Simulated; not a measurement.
# Charge state −1 of Ga_Mg in MgF2 (P4_2/mnm)

Aim: the structure, spin and electronic states of Ga_Mg in MgF2 (P4_2/mnm) with charge −1. The model is a cell of 72 host atoms with 1 Mg taken out and 1 Ga put in.

Program: an electronic-structure code. Level of theory: plane-wave PAW DFT, PBEsol; relaxation and single points of a defect supercell at fixed charge in a uniform background. Results are calculated unless marked as measured.

## (1) The starting structure

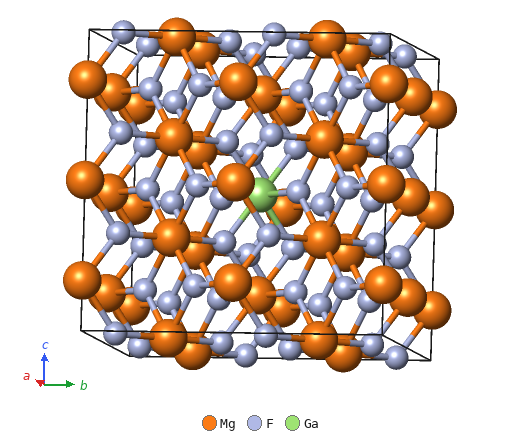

The cell as given, slightly off an axis (magnesium orange, fluorine light blue, gallium green). Some periodic images of atoms are drawn too.

The cell holds 72 atoms: 23 Mg, 48 F and 1 Ga. Cell: a = 9.279 Å, b = 9.279 Å, c = 9.191 Å, α = 90.0°, β = 90.0°, γ = 90.0°. It derives from MgF2 (space group P4_2/mnm). Nearest the centre at fractional (0.500, 0.500, 0.667): Ga68 at 0.00 Å, F15 at 1.99 Å, F71 at 1.99 Å, F28 at 2.00 Å, F54 at 2.00 Å, F34 at 2.00 Å, F48 at 2.00 Å, Mg62 at 3.06 Å. The cell carries charge −1.

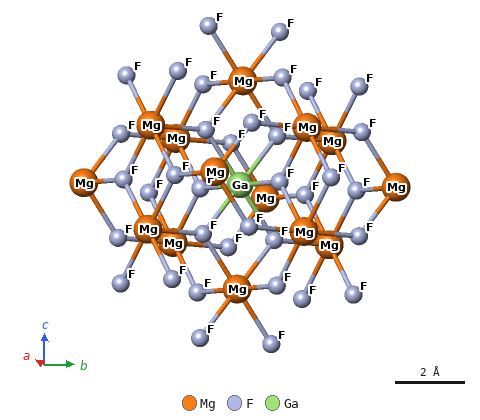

The atoms within 5 Å of the centre.

As a file:

```xyz
72
Lattice="9.2787 0.0000 0.0000 0.0000 9.2787 0.0000 0.0000 0.0000 9.1909" Properties=species:S:1:pos:R:3 pbc="T T T"
Mg    2.3197    2.3197    1.5318
Mg    0.0000    0.0000    0.0000
F     3.2315    3.2315    0.0000
F     3.7276    0.9118    1.5318
F     1.4079    1.4079    0.0000
F     0.9118    3.7276    1.5318
Mg    2.3197    2.3197    4.5955
Mg    0.0000    0.0000    3.0636
F     3.2315    3.2315    3.0636
F     3.7276    0.9118    4.5955
F     1.4079    1.4079    3.0636
F     0.9118    3.7276    4.5955
Mg    2.3197    2.3197    7.6591
Mg    0.0000    0.0000    6.1273
F     3.2315    3.2315    6.1273
F     3.7276    0.9118    7.6591
F     1.4079    1.4079    6.1273
F     0.9118    3.7276    7.6591
Mg    2.3197    6.9591    1.5318
Mg    0.0000    4.6394    0.0000
F     3.2315    7.8709    0.0000
F     3.7276    5.5512    1.5318
F     1.4079    6.0472    0.0000
F     0.9118    8.3669    1.5318
Mg    2.3197    6.9591    4.5955
Mg    0.0000    4.6394    3.0636
F     3.2315    7.8709    3.0636
F     3.7276    5.5512    4.5955
F     1.4079    6.0472    3.0636
F     0.9118    8.3669    4.5955
Mg    2.3197    6.9591    7.6591
Mg    0.0000    4.6394    6.1273
F     3.2315    7.8709    6.1273
F     3.7276    5.5512    7.6591
F     1.4079    6.0472    6.1273
F     0.9118    8.3669    7.6591
Mg    6.9591    2.3197    1.5318
Mg    4.6394    0.0000    0.0000
F     7.8709    3.2315    0.0000
F     8.3669    0.9118    1.5318
F     6.0472    1.4079    0.0000
F     5.5512    3.7276    1.5318
Mg    6.9591    2.3197    4.5955
Mg    4.6394    0.0000    3.0636
F     7.8709    3.2315    3.0636
F     8.3669    0.9118    4.5955
F     6.0472    1.4079    3.0636
F     5.5512    3.7276    4.5955
Mg    6.9591    2.3197    7.6591
Mg    4.6394    0.0000    6.1273
F     7.8709    3.2315    6.1273
F     8.3669    0.9118    7.6591
F     6.0472    1.4079    6.1273
F     5.5512    3.7276    7.6591
Mg    6.9591    6.9591    1.5318
Mg    4.6394    4.6394    0.0000
F     7.8709    7.8709    0.0000
F     8.3669    5.5512    1.5318
F     6.0472    6.0472    0.0000
F     5.5512    8.3669    1.5318
Mg    6.9591    6.9591    4.5955
Mg    4.6394    4.6394    3.0636
F     7.8709    7.8709    3.0636
F     8.3669    5.5512    4.5955
F     6.0472    6.0472    3.0636
F     5.5512    8.3669    4.5955
Mg    6.9591    6.9591    7.6591
Ga    4.6394    4.6394    6.1273
F     7.8709    7.8709    6.1273
F     8.3669    5.5512    7.6591
F     6.0472    6.0472    6.1273
F     5.5512    8.3669    7.6591
```

Screening for the image-charge correction: ε∞ = (2.03, 2.03, 2.06), ε0 = (5.73, 5.73, 4.84), from a response run on this crystal (DFPT, PBEsol) at that run's own cell.

The cell's shortest repeat is 9.2 Å.

## (2) Relaxation, PBEsol

Each atom starts 0.05 Å or so off its site in a random direction: a symmetric start keeps its symmetry, and would miss off-centre moves and Jahn–Teller distortions. Forces are taken at one point at (¼, ¼, ¼). The cell holds 1 electron more than the neutral one, with a uniform background that keeps it neutral on the whole.

The input, qm1.relax/input.yaml:

```yaml
crystal:
  lattice:
    - [4.63936861, 0.0, 0.0]
    - [0.0, 4.63936861, 0.0]
    - [0.0, 0.0, 3.06364118]
  atoms:
    - { symbol: Mg, position: [0.5, 0.5, 0.5] }
    - { symbol: Mg, position: [0.0, 0.0, 0.0] }
    - { symbol: F, position: [0.69653738, 0.69653738, 0.0] }
    - { symbol: F, position: [0.80346262, 0.19653738, 0.5] }
    - { symbol: F, position: [0.30346262, 0.30346262, 0.0] }
    - { symbol: F, position: [0.19653738, 0.80346262, 0.5] }
  supercell: [2, 2, 3]
  defects: [{ substitution: { at: 67, symbol: Ga } }]
total_charge: -1
basis:
  ecutwfc: 420
  xc_grid: 2
hamiltonian:
  xc: pbesol
  pseudopotentials: { kind: paw, paw: { folder: soft_1 }, xc_functional: pbe }
kpoints:
  mp_grid: { grid: [1, 1, 1], shift: [0.25, 0.25, 0.25] }
scf:
  occupations: { method: fixed }
  max_iter: 100
output:
  forces: true
  charged_corrections: { epsilon: [2.03, 2.03, 2.06], static_epsilon: [5.73, 5.73, 4.84] }
relax:
  f_tol: 0.02
  max_steps: 80
  random_displacement: { amplitude: 0.05, seed: 1491 }
checkpoint:
  write: "../qm1.relax.run"
  compress: false
  write_wavefunctions: true
  write_every: 100000
```

On the command line:

```bash
$ dft run input.yaml --threads 4 --pin off --max-ram 7536MiB --backend cpu --events-out ev --progress --plain --runs-dir out
```

Numbers of over 12 decimals in the logs are rounded to 6 here.

Log:

```text
[... repeated set-up lines and file paths are left out, and long positions are rounded to six places ...]
Engine: dft, aarch64-unknown-linux-gnu
Pseudopotentials: kind: paw
Pseudopotential: Mg, paw, valence charge 10, recommended cutoff 420 eV (normal), soft_1/Mg.paw
Pseudopotential: F, paw, valence charge 7, recommended cutoff 420 eV (normal), soft_1/F.paw
Pseudopotential: Ga, paw, valence charge 13, recommended cutoff 420 eV (normal), soft_1/Ga.paw
Functional definition: PBEsol
  exchange = pbesol_x
  correlation = pbesol_c
Crystal: 72 atoms, lattice volume = 791.292 Å³
Basis set: ecut = 420 eV, 15483 PW (Γ), exchange–correlation on 128×128×128 points (8 copies of the dense FFT grid, shifted against one another)
Bands: 362, of which v1, the nominal top of the filled ones, is band 290 counted from 1 (289 counted from 0)
Symmetry: 1 space group operations
k-points: 1
Non-local potential: Mg, projectors of the file, l = 0: 3, l = 1: 2, l = 2: 1
Non-local potential: F, projectors of the file, l = 0: 2, l = 1: 2, l = 2: 1
Non-local potential: Ga, projectors of the file, l = 0: 2, l = 1: 2, l = 2: 3, l = 3: 1
PAW form: soft (Blöchl's): semilocal exchange-correlation on the pseudo side does not see the compensation charge
PAW frozen core: Mg, regenerated for the run's functional, and the local potential with it (the file was generated under x = pbe(κ = 0.804, μ = 0.219515), c = pbe(β = 0.066725))
PAW frozen core: F, regenerated for the run's functional, and the local potential with it (the file was generated under x = pbe(κ = 0.804, μ = 0.219515), c = pbe(β = 0.066725))
PAW frozen core: Ga, regenerated for the run's functional, and the local potential with it (the file was generated under x = pbe(κ = 0.804, μ = 0.219515), c = pbe(β = 0.066725))
PAW one-centre angular grid: Mg, 110 points (default); XC on 64 Gauss nodes
PAW one-centre angular grid: F, 110 points (default); XC on 64 Gauss nodes
PAW one-centre angular grid: Ga, 590 points (default); XC on 64 Gauss nodes
Initial density: superposition of atomic densities (chi_scale 0.1, normalization cell, long waves kept (reshape's long-wave potential 0.16 eV rms))
Initial wavefunctions: pseudopotential atomic-orbital guess
Functional: x = pbesol(κ = 0.804, μ = 0.123457), c = pbesol(β = 0.046)
SCF iter   1: F=—  HF=-86273.476309 eV  |F-HF|=—  |Δ(HF+E_count)|=         —  Δρ=1.19e-1  dr2=7.64e1  ethr=3.10e-3  ⟨swp⟩=5.0  Hψ=1074  notcnv=0  defer=69
preconditioner: auto → Resta (q_TF=auto, 2.591 Å⁻¹)  ε∞=3.0  [insulator: Δε(μ)=1.256 eV  Ē_g=18.509 eV  n_scr=250 (ndim 8)  ℏωp=26.2 eV  f_vac=0.004  ε∞_Penn≈3.0]
SCF iter   2: F=—  HF=-86250.083930 eV  |F-HF|=—  |Δ(HF+E_count)|=    2.34e1  Δρ=4.67e-2  dr2=1.45e1  ethr=3.10e-3  ⟨swp⟩=3.0  Hψ=661  notcnv=0  defer=69
SCF iter   3: F=—  HF=-86247.087980 eV  |F-HF|=—  |Δ(HF+E_count)|=    3.00e0  Δρ=1.93e-2  dr2=3.45e0  ethr=2.49e-3  ⟨swp⟩=2.0  Hψ=541  notcnv=0  defer=68
SCF iter   4: F=—  HF=-86246.397434 eV  |F-HF|=—  |Δ(HF+E_count)|=   6.91e-1  Δρ=6.08e-3  dr2=4.73e-1  ethr=5.96e-4  ⟨swp⟩=4.0  Hψ=590  notcnv=0  defer=70
SCF iter   5: F=—  HF=-86246.341625 eV  |F-HF|=—  |Δ(HF+E_count)|=   5.58e-2  Δρ=4.22e-3  dr2=1.94e-1  ethr=8.16e-5  ⟨swp⟩=2.0  Hψ=539  notcnv=0  defer=70
SCF iter   6: F=—  HF=-86246.322332 eV  |F-HF|=—  |Δ(HF+E_count)|=   1.93e-2  Δρ=1.44e-3  dr2=2.89e-2  ethr=3.35e-5  ⟨swp⟩=3.0  Hψ=448  notcnv=0  defer=70
SCF iter   7: F=—  HF=-86246.320860 eV  |F-HF|=—  |Δ(HF+E_count)|=   1.47e-3  Δρ=6.85e-4  dr2=2.64e-3  ethr=4.99e-6  ⟨swp⟩=3.0  Hψ=448  notcnv=0  defer=70
SCF iter   8: F=—  HF=-86246.322586 eV  |F-HF|=—  |Δ(HF+E_count)|=   1.73e-3  Δρ=1.52e-4  dr2=1.68e-4  ethr=4.56e-7  ⟨swp⟩=2.0  Hψ=547  notcnv=0  defer=70
SCF iter   9: F=—  HF=-86246.322760 eV  |F-HF|=—  |Δ(HF+E_count)|=   1.74e-4  Δρ=3.71e-5  dr2=1.18e-5  ethr=2.90e-8  ⟨swp⟩=2.0  Hψ=444  notcnv=0  defer=70
SCF iter  10: F=-86246.322764 eV  HF=-86246.322766 eV  |F-HF|=1.81e-6  |Δ(HF+E_count)|=   6.09e-6  Δρ=1.98e-5  dr2=2.68e-6  ethr=1.72e-9  ⟨swp⟩=4.0  Hψ=1075  notcnv=0
SCF 1 converged in 10 iterations: F = -86246.322764 eV  dr2 = 2.68e-6
  greatest PAW one-centre occupation: 1.000 electrons in one spin orbital (limit 2), on the Mg atom at site 42 (counted from 0), in its partial waves of l = 0
relax step   1: F+E_penalty+E_count = -86246.32276388 eV  Δ(F+E_penalty+E_count) = +0.000e0 eV  max|allowed force component| = 1.996e0 eV/Å  Δτ_max = 0.0000 Å  (10 SCF iters, dr2 threshold 1.00e-5 eV, accepted)
[... the SCF cycles and remarks between the steps are left out from here to the last step ...]
relax step   2: F+E_penalty+E_count = -86247.46120989 eV  Δ(F+E_penalty+E_count) = -1.138e0 eV  max|allowed force component| = 1.849e0 eV/Å  Δτ_max = 0.0814 Å  (6 SCF iters, dr2 threshold 1.00e-4 eV, accepted)
relax step   3: F+E_penalty+E_count = -86249.27783241 eV  Δ(F+E_penalty+E_count) = -1.817e0 eV  max|allowed force component| = 7.513e-1 eV/Å  Δτ_max = 0.1952 Å  (6 SCF iters, dr2 threshold 1.00e-4 eV, accepted)
relax step   4: F+E_penalty+E_count = -86249.57063361 eV  Δ(F+E_penalty+E_count) = -2.928e-1 eV  max|allowed force component| = 1.804e-1 eV/Å  Δτ_max = 0.1660 Å  (5 SCF iters, dr2 threshold 9.32e-5 eV, accepted)
relax step   5: F+E_penalty+E_count = -86249.58438176 eV  Δ(F+E_penalty+E_count) = -1.375e-2 eV  max|allowed force component| = 6.217e-2 eV/Å  Δτ_max = 0.0302 Å  (5 SCF iters, dr2 threshold 2.03e-6 eV, accepted)
SCF iter   1: F=—  HF=-86249.584471 eV  |F-HF|=—  |Δ(HF+E_count)|=         —  Δρ=4.29e-4  dr2=6.84e-4  ethr=4.81e-7  ⟨swp⟩=4.0  Hψ=759  notcnv=0  defer=70
SCF iter   2: F=—  HF=-86249.584349 eV  |F-HF|=—  |Δ(HF+E_count)|=   1.22e-4  Δρ=2.26e-4  dr2=1.96e-4  ethr=1.18e-7  ⟨swp⟩=2.0  Hψ=402  notcnv=0  defer=65
SCF iter   3: F=—  HF=-86249.584325 eV  |F-HF|=—  |Δ(HF+E_count)|=   2.39e-5  Δρ=3.23e-5  dr2=4.86e-6  ethr=3.37e-8  ⟨swp⟩=2.0  Hψ=558  notcnv=0  defer=65
SCF iter   4: F=—  HF=-86249.585810 eV  |F-HF|=—  |Δ(HF+E_count)|=   1.48e-3  Δρ=1.29e-5  dr2=8.14e-7  ethr=8.38e-10  ⟨swp⟩=2.0  Hψ=560  notcnv=0  defer=65
SCF iter   5: F=—  HF=-86249.585809 eV  |F-HF|=—  |Δ(HF+E_count)|=   1.34e-9  Δρ=4.45e-6  dr2=1.18e-7  ethr=1.40e-10  ⟨swp⟩=2.0  Hψ=453  notcnv=0  defer=65
SCF iter   6: F=-86249.585809 eV  HF=-86249.585810 eV  |F-HF|=1.46e-8  |Δ(HF+E_count)|=   1.32e-8  Δρ=1.54e-6  dr2=1.49e-8  ethr=1.72e-11  ⟨swp⟩=4.0  Hψ=950  notcnv=0
SCF 6 converged in 6 iterations: F = -86249.585809 eV  dr2 = 1.49e-8
relax step   6: F+E_penalty+E_count = -86249.58580950 eV  Δ(F+E_penalty+E_count) = -1.428e-3 eV  max|allowed force component| = 7.415e-3 eV/Å  Δτ_max = 0.0031 Å  (6 SCF iters, accepted)
NSCF: frozen V_eff on 1 k-points
the band table was solved once a step of the walk had ended and its energy, with any forces and stress, was formed, with the checks that follow a solve (1494 applications of the Hamiltonian). They found nothing against the state; [...]
SCF converged after 6 iterations
Free energy (F): -86249.585809 eV
Harris-Foulkes:  -86249.585810 eV  (|F-HF|=1.46e-8)
Internal energy: -86249.585809 eV  (E = F + TS)
E sigma→0 (E₀):  -86249.585809 eV
Fermi energy:    6.536832 eV
--- Per-component energies (eV) ---
  E_band       = -9568.136544
  E_kinetic    = 11309.062582
  E_local      = -66156.319641  (includes V_loc(G=0)·N_el)
  E_nonlocal   = 8593.456410
  E_hartree    = 23564.496886
  E_xc         = -4356.714413
  E_vxc        = -5601.896597  (∫ρ·V_xc dr)
  E_paw        = -18119.295315  (= ΣΔE_a)
  E_vpaw       = -4841.459357  (= ΣTr[D̂ρ^β])
  E_aug_tail   = 0.029016  (compensation charges beyond the density's cutoff)
  E_ewald      = -41088.555395
  E_core_change = 4.254060  (= ΣΔE_core)
  E_smearing   = -0.000000  (= −TS)
  E_closure    = -0.000000  (closes the sum)
  E_deformation_potential = -12.907010  (in the stress; not in F)
  Σ components = -86249.585809   (vs F -86249.585809, Δ=0.00e0)
--- Forces (eV/Å), atoms counted from 1 ---
  atom   1  Mg    -0.00508848    -0.00739760     0.00160769
  atom   2  Mg    -0.00199671     0.00166564     0.00486836
  [... 12 atoms left out ...]
  atom  15  F     -0.00083688    -0.00469562     0.00121644
  [... 12 atoms left out ...]
  atom  28  F     -0.00564770     0.00343566     0.00158201
  [... 5 atoms left out ...]
  atom  34  F     -0.00596500     0.00437608    -0.00312899
  atom  35  F      0.00109863     0.00064774     0.00019982
  [... 12 atoms left out ...]
  atom  48  F      0.00342504    -0.00684219    -0.00031978
  [... 5 atoms left out ...]
  atom  54  F      0.00276284    -0.00732031    -0.00154249
  [... 1 atom left out ...]
  atom  56  Mg    -0.00023350     0.00141348     0.00741440
  [... 5 atoms left out ...]
  atom  62  Mg     0.00306449     0.00265451    -0.00324521
  [... 5 atoms left out ...]
  atom  68  Ga     0.00172351     0.00273440    -0.00433305
  [... 2 atoms left out ...]
  atom  71  F      0.00349594     0.00408907     0.00111686
  [... 1 atom left out ...]
  max |Σ_I F_I| component: 2.50e-5 eV/Å
--- Charged-cell corrections in eV (Makov–Payne, q = -1.000 e, ε = [5.730, 5.730, 4.840]) ---
  F (periodic)     = -86249.585809  (uncorrected; the corrections below are reported, never added to it)
  E_corr1          = +0.406973  (monopole, q²α_M/2ε̄L, of the cell on which ε is isotropic)
  F Makov-Payne    = -86249.178837  (F + E_corr1; no measured alignment; for a localised charge, not one spread in a band: unchecked)
  no potential alignment in this run, which stands beside a crystal: run the host's input off dft write-host-input, and read the two finished runs by dft place-levels (neither reads a slab, a wire or a sheet, whose cell leaves a vacuum)
--- Band table (eV) ---
  k-point 0: bands = ["-68.3563", "-68.3556", "-68.3120", "-68.3107", [... 354 left out ...] "17.8788", "17.8814", "17.9230", "17.9910"]
--- Relaxed structure (6 steps of the walk, 6 accepted, 0 SCFs on fresh bases) ---
  F+E_penalty+E_count = -86249.58580950 eV   max|allowed force component| = 7.415e-3 eV/Å
  atoms:
    - { symbol: Mg, position: [0.250900, 0.251421, 0.166539] }
    - { symbol: Mg, position: [-3.1498717134148454e-5, 0.000339, 0.001358] }
    [... 12 atoms left out ...]
    - { symbol: F, position: [0.330055, 0.330827, 0.666479] }
    [... 12 atoms left out ...]
    - { symbol: F, position: [0.389181, 0.611716, 0.464993] }
    [... 5 atoms left out ...]
    - { symbol: F, position: [0.388997, 0.611653, 0.868446] }
    - { symbol: F, position: [0.150164, 0.654262, 0.666554] }
    [... 12 atoms left out ...]
    - { symbol: F, position: [0.611335, 0.389861, 0.465201] }
    [... 5 atoms left out ...]
    - { symbol: F, position: [0.611396, 0.389745, 0.868202] }
    [... 1 atom left out ...]
    - { symbol: Mg, position: [0.500019, 0.500390, 0.003053] }
    [... 5 atoms left out ...]
    - { symbol: Mg, position: [0.499971, 0.500400, 0.330201] }
    [... 5 atoms left out ...]
    - { symbol: Ga, position: [0.499655, 0.500347, 0.666746] }
    [... 2 atoms left out ...]
    - { symbol: F, position: [0.669352, 0.669830, 0.666500] }
    [... 1 atom left out ...]
```

The job ended after 82 s (4 threads of Arm Neoverse V1, shared host; peak memory 1.8 GiB).

The steps of the relaxation:

```
step  energy less that of the first step (eV)  largest force component (eV/Å)
   1                                   0.0000                          1.9958
   2                                  -1.1384                          1.8491
   3                                  -2.9551                          0.7513
   4                                  -3.2479                          0.1804
   5                                  -3.2616                          0.0622
   6                                  -3.2630                          0.0074
```

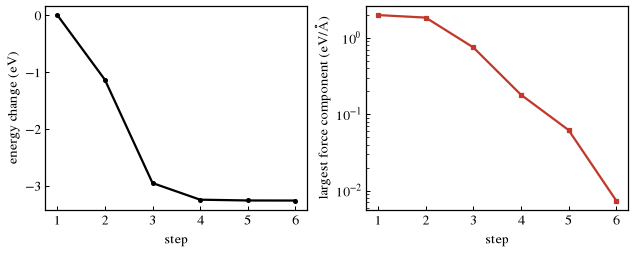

Energy and largest force along the relaxation.

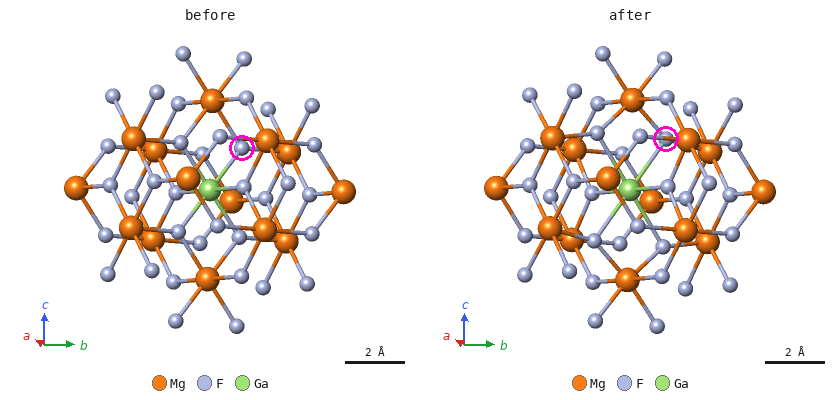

Before and after: the atoms that start within 5 Å of the centre. F34, which moves most, is ringed if it is among them.

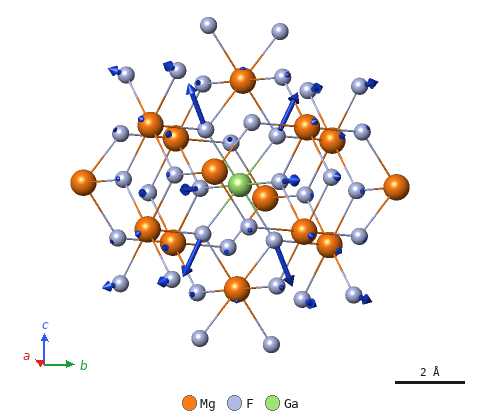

Displacements in the relaxation from the typed sites near the centre, exaggerated, the mean shift taken out; the longest in the cell stands for 0.36 Å.

The atoms that moved most (Å, from the sites as typed, ahead of the random displacement, the mean shift of all atoms taken out):

```
atom      dx      dy      dz  length
 F34  -0.118   0.120   0.324   0.365
 F54   0.122  -0.115   0.321   0.363
 F28  -0.116   0.121  -0.321   0.362
 F48   0.122  -0.114  -0.319   0.360
 F15  -0.168  -0.166  -0.001   0.236
 F71   0.164   0.164  -0.001   0.232
 F39   0.096  -0.069   0.032   0.123
 F21  -0.069   0.096   0.032   0.122
```

The largest force component ends at 0.0074 eV/Å, within the tolerance of 0.02 eV/Å. The energy fell by 3.26 eV, counted from the randomly displaced start.

Neighbours of Ga68 at the end:

```
atom  distance (Å)
 F15         2.225
 F71         2.225
 F48         2.357
 F54         2.357
 F28         2.357
 F34         2.357
Mg56         3.091
Mg62         3.093
```

(Part 1 of 2 ends here.)

[Logs are printed without paths, hosts, clocks, repeated set-up lines and the standing remarks that a program may print on its own settings, such as how far it seeks lower states.]

[Hosts, paths, dates, database ids (printed as entryN), source tags and the programs' standing remarks are cut or masked in the printed files.]

[A defect's name tells the site on which it was built; relaxed atoms can leave that site.]

[For some hosts the program warned that the k-mesh of the response run may be too coarse for force constants and the static dielectric constant; such warnings are not shown here.]
